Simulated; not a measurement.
# Optical response of GaAs

Aim: the dielectric function of GaAs, and the optical constants that follow from it.

Program: an electronic-structure code. Level of theory: DFT, PBE, plane-wave PAW, default files, scalar-relativistic, independent-particle optical response without local fields. Results are calculated unless marked as measured.

Experimental background.

“Evidence of valence band perturbations in GaAsN/GaAs(001): A combined variable-angle spectroscopic ellipsometry and modulated photoreflectance investigation” (2008, arxiv:0805.2212) reports for GaAs, zincblende, by variable-angle spectroscopic ellipsometry, parametric critical-point fit (semi-insulating GaAs(001) reference substrate with native oxide, 300 K): band gap (direct gap E0 at Gamma from ellipsometry) 1.412 ± 0.01 eV.

**1. The structure**

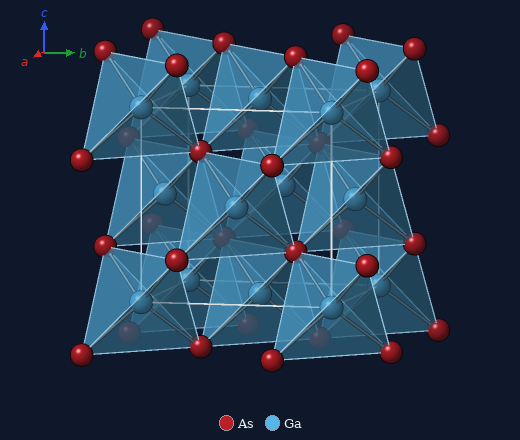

Start, viewed slightly off an axis; arsenic red, gallium blue. This picture shows the conventional cell, with its axes. Some periodic images of atoms are drawn too.

**2. Ground state and bands**

First the ground state: is it a metal or has it a gap?

This step: DFT, PBE, plane-wave PAW, default files, scalar-relativistic, ground state.

Input file input.yaml:

```yaml
crystal:
  lattice:
    - [0.0, 2.82685, 2.82685]
    - [2.82685, 0.0, 2.82685]
    - [2.82685, 2.82685, 0.0]
  atoms:
    - { symbol: As, position: [0.75, 0.75, 0.75] }
    - { symbol: Ga, position: [0.0, 0.0, 0.0] }
kpoints:
  mp_grid: { grid: [7, 7, 7] }
  band_path:
    path:
      - [[0.0, 0.0, 0.0], [0.5, 0.0, 0.5], [0.5, 0.25, 0.75], [0.375, 0.375, 0.75], [0.0, 0.0, 0.0], [0.5, 0.5, 0.5], [0.625, 0.25, 0.625], [0.5, 0.25, 0.75], [0.5, 0.5, 0.5], [0.375, 0.375, 0.75]]
      - [[0.625, 0.25, 0.625], [0.5, 0.0, 0.5]]
    npoints: 7
scf:
  occupations: { method: fermi_dirac, width: 0.05 }
  n_extra_bands: 6
hamiltonian:
  xc: pbe
  pseudopotentials: { kind: paw }
output:
  forces: true
  stress: true
  populations: true
  write_bands: true
  write_density: true
  write_potential: true
  elf: true
  volumetric_format: npy
```

Launch:

```sh
$ dft run input.yaml --threads 4 --pin off --max-ram 8192MiB --backend cpu --events-out ev --progress --plain --runs-dir out
```

Numbers of over 12 decimals in the logs are rounded to 6 here.

Output:

```text
scf.n_extra_bands = 6 over 14 filled bands (N_el = 28.0): the run solves 20 bands
Engine: dft, aarch64-unknown-linux-gnu
Pseudopotentials: kind: paw
Pseudopotential: As, paw, valence charge 15, recommended cutoff 420 eV (normal), As.paw
Pseudopotential: Ga, paw, valence charge 13, recommended cutoff 420 eV (normal), Ga.paw
Functional definition: PBE
  parameter kappa = 0.804
  parameter beta = 0.066725
  exchange = pbe_x(kappa = kappa, mu = beta*pi^2/3)
  correlation = pbe_c(beta = beta)
Crystal: 2 atoms, lattice volume = 45.179 Å³
Basis set: ecut = 420 eV, 893 PW (Γ), exchange–correlation on 54×54×54 points (8 copies of the dense FFT grid, shifted against one another)
Bands: 20, of which v1, the nominal top of the filled ones, is band 14 counted from 1 (13 counted from 0)
Symmetry: 24 space group operations
Space group: F-43m (ITA 216), of the structure as read, at distance tolerance 3.6e-5 Å
k-points: 20 of 343 (time reversal used)
Non-local potential: As, projectors of the file, l = 0: 2, l = 1: 2, l = 2: 3, l = 3: 1
Non-local potential: Ga, projectors of the file, l = 0: 2, l = 1: 2, l = 2: 3, l = 3: 1
PAW form: soft (Blöchl's): semilocal exchange-correlation on the pseudo side does not see the compensation charge
PAW one-centre angular grid: As, 590 points (default); XC on 64 Gauss nodes
PAW one-centre angular grid: Ga, 590 points (default); XC on 64 Gauss nodes
Initial density: superposition of atomic densities (neutral atoms: chi_scale 0, normalization atom), corrected by the library's trained network
Initial wavefunctions: pseudopotential atomic-orbital guess
Functional: x = pbe(κ = 0.804, μ = 0.219515), c = pbe(β = 0.066725)
SCF iter   1: F=—  HF=-8639.829208 eV  |F-HF|=—  |Δ(HF+E_count)|=         —  Δρ=1.73e-3  dr2=2.13e-3  ethr=1.77e-3  ⟨swp⟩=5.7  Hψ=1904  notcnv=0  defer=1
preconditioner: auto → none  [insulator: Δε(μ)=0.507 eV  Ē_g=17.210 eV  σ=0.050 eV  W_gap=0.99  n_scr=14 (ndim 8)  ℏωp=23.4 eV  f_vac=0.086  D(μ)=0.00/eV (n_scr^D=0)  ε∞_Penn≈2.9]
SCF iter   2: F=—  HF=-8639.828366 eV  |F-HF|=—  |Δ(HF+E_count)|=   8.42e-4  Δρ=9.81e-4  dr2=3.76e-4  ethr=7.61e-6  ⟨swp⟩=2.0  Hψ=758  notcnv=0  defer=21
SCF iter   3: F=—  HF=-8639.828210 eV  |F-HF|=—  |Δ(HF+E_count)|=   1.56e-4  Δρ=2.63e-4  dr2=4.08e-5  ethr=1.34e-6  ⟨swp⟩=2.0  Hψ=550  notcnv=0  defer=21
SCF iter   4: F=—  HF=-8639.828241 eV  |F-HF|=—  |Δ(HF+E_count)|=   3.04e-5  Δρ=1.03e-4  dr2=4.92e-6  ethr=1.46e-7  ⟨swp⟩=2.0  Hψ=450  notcnv=0  defer=21
SCF iter   5: F=—  HF=-8639.828247 eV  |F-HF|=—  |Δ(HF+E_count)|=   6.15e-6  Δρ=2.12e-5  dr2=2.13e-7  ethr=1.76e-8  ⟨swp⟩=3.0  Hψ=645  notcnv=0  defer=21
SCF iter   6: F=-8639.828247 eV  HF=-8639.828247 eV  |F-HF|=3.35e-8  |Δ(HF+E_count)|=   2.23e-7  Δρ=6.53e-6  dr2=1.47e-8  ethr=3.57e-10  ⟨swp⟩=10.8  Hψ=2878  notcnv=0
SCF 1 converged in 6 iterations: F = -8639.828247 eV  dr2 = 1.47e-8
  greatest PAW one-centre occupation: 0.999 electrons in one spin orbital (limit 2), on the As atom at site 0 (counted from 0), in its partial waves of l = 2
NSCF: frozen V_eff on 72 k-points
SCF converged after 6 iterations
Free energy (F): -8639.828247 eV
Harris-Foulkes:  -8639.828247 eV  (|F-HF|=3.35e-8)
Internal energy: -8639.828211 eV  (E = F + TS)
E sigma→0 (E₀):  -8639.828229 eV
Entropy (-TS):   -0.000036 eV (-0.018 meV/atom)
Fermi energy:    8.471841 eV
--- Per-component energies (eV) ---
  E_band       = -311.889148
  E_kinetic    = 219.505931
  E_local      = -3915.596564  (includes V_loc(G=0)·N_el)
  E_nonlocal   = -245.753489
  E_hartree    = 1973.549091
  E_xc         = -148.492374
  E_vxc        = -137.528001  (∫ρ·V_xc dr)
  E_paw        = -3824.312882  (= ΣΔE_a)
  E_vpaw       = -179.612037  (= ΣTr[D̂ρ^β])
  E_aug_tail   = -0.000138  (compensation charges beyond the density's cutoff)
  E_ewald      = -2698.727786
  E_smearing   = -0.000036  (= −TS)
  E_closure    = 0.000000  (closes the sum)
  Σ components = -8639.828247   (vs F -8639.828247, Δ=0.00e0)
--- Forces (eV/Å), atoms counted from 1 ---
  atom   1  As     0.00000000     0.00000000    -0.00000000
  atom   2  Ga    -0.00000000    -0.00000000     0.00000000
  max |Σ_I F_I| component: 1.83e-16 eV/Å
--- Stress (GPa, compression-positive) ---
        3.261502      -0.000000      -0.000000
       -0.000000       3.261502       0.000000
       -0.000000       0.000000       3.261502
  P = ⅓ Tr σ = 3.2615 GPa (32.615 kbar)
--- Band table (eV; the first three rows and the last of 20) ---
  k-point 0: bands = [... 10 lower, -4.5414, 8.1864, 8.1864, 8.1864, 8.7012, 11.9238, 11.9238, 11.9238, ... 2 higher]
  k-point 1: bands = [... 10 lower, -4.3039, 5.9024, 7.8905, 7.8905, 9.8150, 12.3563, 12.3563, 12.5738, ... 2 higher]
  k-point 2: bands = [... 10 lower, -3.6593, 3.4901, 7.3937, 7.3937, 9.5335, 12.8585, 12.8585, 14.7255, ... 2 higher]
  k-point 19: bands = [... 10 lower, -2.0633, 1.6116, 4.3822, 5.4189, 11.4985, 13.4049, 14.2026, 14.8819, ... 2 higher]
--- Löwdin populations: 2 sites ---
  site symbol       q [e]
     0     As     15.0142
     1     Ga     12.9448
  spilling = 0.001467 (of n_electrons = 28.000000)
```

Elapsed: 1.9 s, on 4 threads of Arm Neoverse V1, shared host; peak memory 0.34 GiB.

Reading the cycles: dr2 is the Hartree energy of the density residual (eV), the measure of convergence; HF is the Harris–Foulkes estimate of the energy, which meets the free energy F at convergence.

Read-outs, printed or worked out from the files:

```
free energy                  : -8639.8282 eV
Fermi energy                 : 8.472 eV
gap by band count            : 0.5149 eV
electrons                    : 28
symmetry operations          : 24
pressure                     : 3.262 GPa
volume                       : 45.18 Å³
gap on the path              : 0.5149 eV
least direct gap on the path : 0.5149 eV
```

There is a gap, 0.51 eV on the path, so no carriers' term is needed. The cell is left with a pressure of 3.3 GPa, as it stands unrelaxed at this level.

Electronic bands along the path, in eV, zero at the Fermi level; v1 is the highest filled band, c1 the lowest empty one:

| point | v4 | v3 | v2 | v1 | c1 | c2 | c3 | c4 |
| --- | --- | --- | --- | --- | --- | --- | --- | --- |
| Γ | -13.01 | -0.28 | -0.28 | -0.28 | 0.23 | 3.45 | 3.45 | 3.45 |
| X | -10.51 | -7.10 | -2.96 | -2.96 | 1.18 | 1.38 | 9.89 | 9.89 |
| W | -10.45 | -6.91 | -3.82 | -3.62 | 4.34 | 4.44 | 5.13 | 5.76 |
| K | -10.55 | -6.91 | -4.14 | -2.54 | 1.68 | 4.35 | 7.67 | 7.78 |
| Γ | -13.01 | -0.28 | -0.28 | -0.28 | 0.23 | 3.45 | 3.45 | 3.45 |
| L | -11.25 | -6.92 | -1.43 | -1.43 | 0.72 | 4.36 | 4.36 | 7.47 |
| U | -10.55 | -6.91 | -4.14 | -2.54 | 1.68 | 4.35 | 7.67 | 7.78 |
| W | -10.45 | -6.91 | -3.82 | -3.62 | 4.34 | 4.44 | 5.13 | 5.76 |
| L | -11.25 | -6.92 | -1.43 | -1.43 | 0.72 | 4.36 | 4.36 | 7.47 |
| K | -10.55 | -6.91 | -4.14 | -2.54 | 1.68 | 4.35 | 7.67 | 7.78 |
| jump to U | -10.55 | -6.91 | -4.14 | -2.54 | 1.68 | 4.35 | 7.67 | 7.78 |
| X | -10.51 | -7.10 | -2.96 | -2.96 | 1.18 | 1.38 | 9.89 | 9.89 |

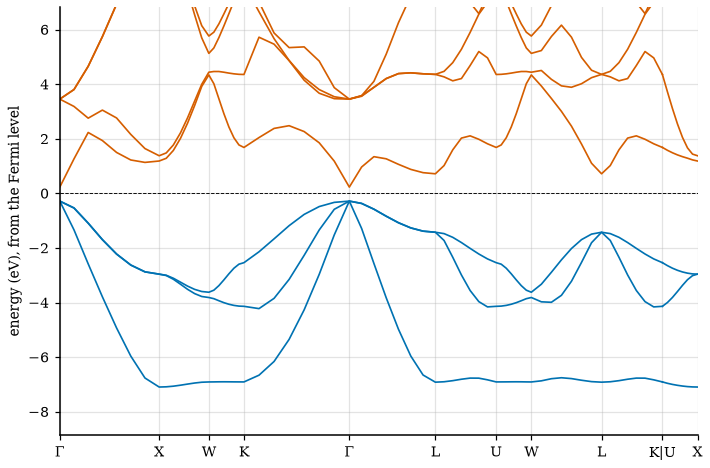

Electronic bands along the path; lines of filled and empty bands in two colours.

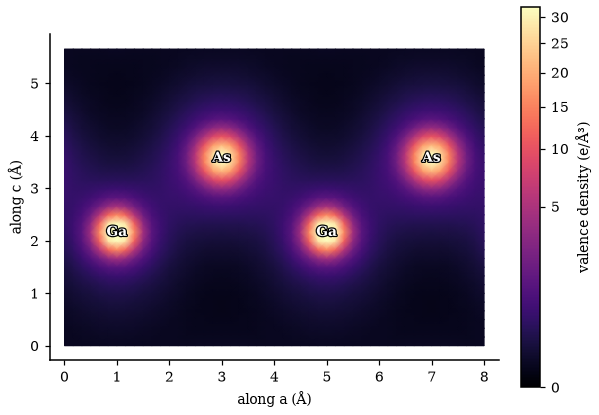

Valence density in the ac plane of a cell with a along [110], b along [-110] and c along [001] of the cube at fractional y = 0.000, with atoms of As and Ga within 0.2 Å of it. It is the smooth field of the valence electrons, not physical close to the nuclei. The map starts off the cell's origin, so that atoms lie inside it. The colour scale is stretched toward low values.

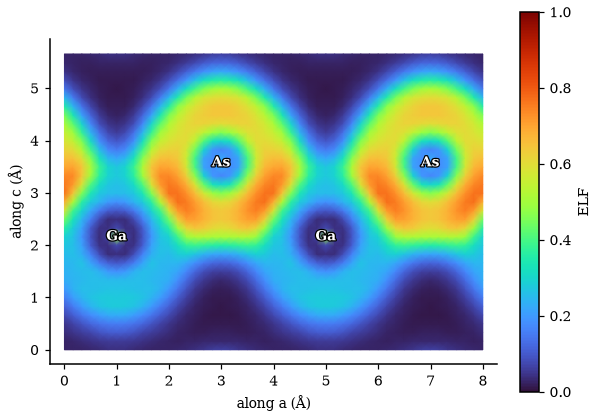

ELF in the ac plane of a cell with a along [110], b along [-110] and c along [001] of the cube at fractional y = 0.000, with atoms of As and Ga within 0.2 Å of it. It is the smooth field of the valence electrons, not physical close to the nuclei. The map starts off the cell's origin, so that atoms lie inside it.

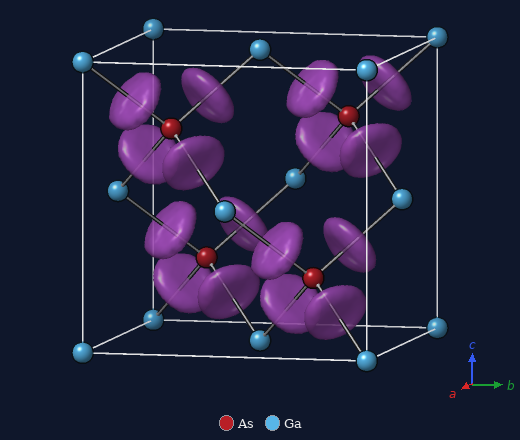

Surface of ELF = 0.69. Bonds to atoms that aren't drawn are left out.

**3. Spectrum**

With the density converged, the vertical transitions are summed over the zone.

This step: DFT, PBE, plane-wave PAW, default files, scalar-relativistic, independent-particle optical response without local fields.

input.yaml, the sections that differ from step 2:

```yaml
kpoints:
  mp_grid: { grid: [7, 7, 7] }
scf:
  occupations: { method: fixed }
output:
  optics:
    e_range: [0, 20]
    de: 0.05
    sigma: 0.1
    nscf_kmesh: { grid: [10, 10, 10] }
    bands: { spectra_wanted_up_to: 20 }
# crystal, hamiltonian: as in step 2
```

Output:

```text
[...]
Crystal: 2 atoms, lattice volume = 45.179 Å³
Basis set: ecut = 420 eV, 893 PW (Γ)
Bands: 18, of which v1, the nominal top of the filled ones, is band 14 counted from 1 (13 counted from 0)
Symmetry: 24 space group operations
[...]
k-points: 20 of 343 (time reversal used)
[...]
SCF iter   1: F=—  HF=-8639.829289 eV  |F-HF|=—  |Δ(HF+E_count)|=         —  Δρ=1.65e-3  dr2=2.05e-3  ethr=1.77e-3  ⟨swp⟩=4.8  Hψ=1488  notcnv=0  defer=33
[...]
SCF iter   8: F=-8639.828238 eV  HF=-8639.828238 eV  |F-HF|=2.55e-11  |Δ(HF+E_count)|=  1.42e-10  Δρ=2.03e-7  dr2=8.41e-12  ethr=1.00e-12  ⟨swp⟩=3.0  Hψ=1537  notcnv=0
SCF 1 converged in 8 iterations: F = -8639.828238 eV  dr2 = 8.41e-12
[...]
NSCF: frozen V_eff on 47 k-points
[...]
output.optics: what the bands over the 38 summed would add to eps1, eps2 and the energy-loss function is held between a lower and an upper bound (7 Lanczos steps). eps1, eps2 and their loss function (loss_summed_bands) are given on every row as the summed bands alone make them. Along an axis, on a row where the two bounds hold the loss function to about 1 % of the greater of itself and 0.5 % of |1/eps|, its cell (loss_completed) is given, with the completed eps1 and eps2 that it is formed of (a cell that is left empty reads nan in the table and null in the record). The two bounds hold it so along every axis on all 401 rows up to 20.000 eV. [rest of the remark cut]
SCF converged after 8 iterations
Free energy (F): -8639.828238 eV
[...]
Internal energy: -8639.828238 eV  (E = F + TS)
E sigma→0 (E₀):  -8639.828238 eV
Fermi energy:    8.186365 eV
[...]
--- Band table (eV; the first three rows and the last of 20) ---
  k-point 0: bands = [... 10 lower, -4.5414, 8.1864, 8.1864, 8.1864, 8.7012, 11.9238, 11.9238, 11.9238]
  k-point 1: bands = [... 10 lower, -4.3039, 5.9024, 7.8905, 7.8905, 9.8150, 12.3563, 12.3563, 12.5737]
  k-point 2: bands = [... 10 lower, -3.6593, 3.4901, 7.3937, 7.3937, 9.5334, 12.8585, 12.8585, 14.7254]
  k-point 19: bands = [... 10 lower, -2.0632, 1.6116, 4.3822, 5.4189, 11.4985, 13.4049, 14.2025, 14.8818]
```

The job ended after 12 s (4 threads; peak memory 0.7 GiB; 44 s of CPU time).

Numbers from this step:

| Item | Value |
| --- | --- |
| electronic dielectric constant ε∞, mean over x, y and z (by symmetry where fewer were run) | 14.19 |
| absorption onset, first axis (α over 10⁴ cm⁻¹, or the direct gap if that lies higher) | 0.6953 eV |
| main peak of Im epsilon, first axis | 4.241 eV |
| centre of weight of the strongest loss peak in the window | 15.76 eV |
| photocurrent from vertical transitions in a film 500 nm thick on a perfect mirror (two passes), AM1.5G, no front reflection, all carriers collected | 58.83 mA/cm² |
| least direct gap on the mesh | 0.5148 eV |
| bands summed | 38 |
| spectra valid up to | 31.14 eV |
| program's estimate of the k-sum error in Im epsilon | 0.3 % |
| electrons in the f-sum | 10.37 |

The Im ε, any direction has structure finer than the step of the table below, so its rows give means over 1 eV, whole bins alone (the curve runs from 0 to 20 eV). Peaks (eV: height): 2.2: 17.2, 4.2: 38.5.

Im ε, any direction against photon energy; means over each step:

| photon energy (eV) | Im ε, any direction |
| --- | --- |
| 1 | 1.53 |
| 2 | 8.73 |
| 3 | 11.6 |
| 4 | 22.9 |
| 5 | 12.2 |
| 6 | 8.37 |
| 7 | 3.96 |
| 8 | 2.41 |
| 9 | 1.96 |
| 10 | 1.23 |
| 11 | 0.869 |
| 12 | 0.560 |
| 13 | 0.442 |
| 14 | 0.355 |
| 15 | 0.273 |
| 16 | 0.243 |
| 17 | 0.251 |
| 18 | 0.199 |
| 19 | 0.230 |

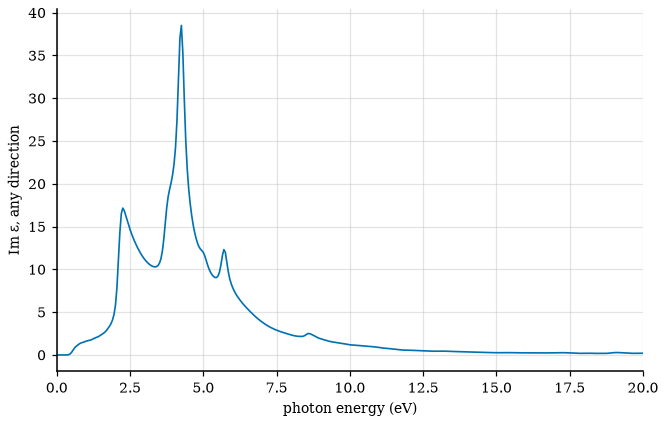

Im ε, any direction, plotted against photon energy.

The Re ε, any direction by photon energy:

| photon energy (eV) | Re ε, any direction |
| --- | --- |
| 0 | 14.2 |
| 2 | 23.1 |
| 4 | 15.0 |
| 6 | -6.68 |
| 8 | -3.02 |
| 10 | -1.79 |
| 12 | -0.877 |
| 14 | -0.313 |
| 16 | 0.0753 |
| 18 | 0.309 |
| 20 | 0.454 |

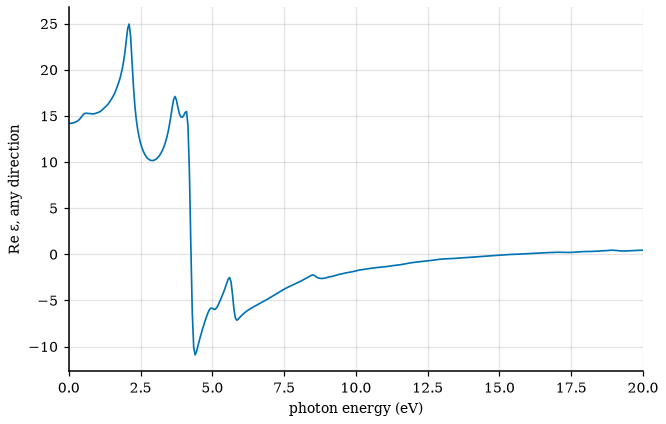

Re ε, any direction, plotted against photon energy.

(Part 1 of 2 ends here.)

[Logs are printed without paths, hosts, clocks, repeated set-up lines and the standing remarks that a program may print on its own settings, such as how far it seeks lower states.]

[Hosts, paths, dates, database ids (printed as entryN), source tags and the programs' standing remarks are cut or masked in the printed files.]
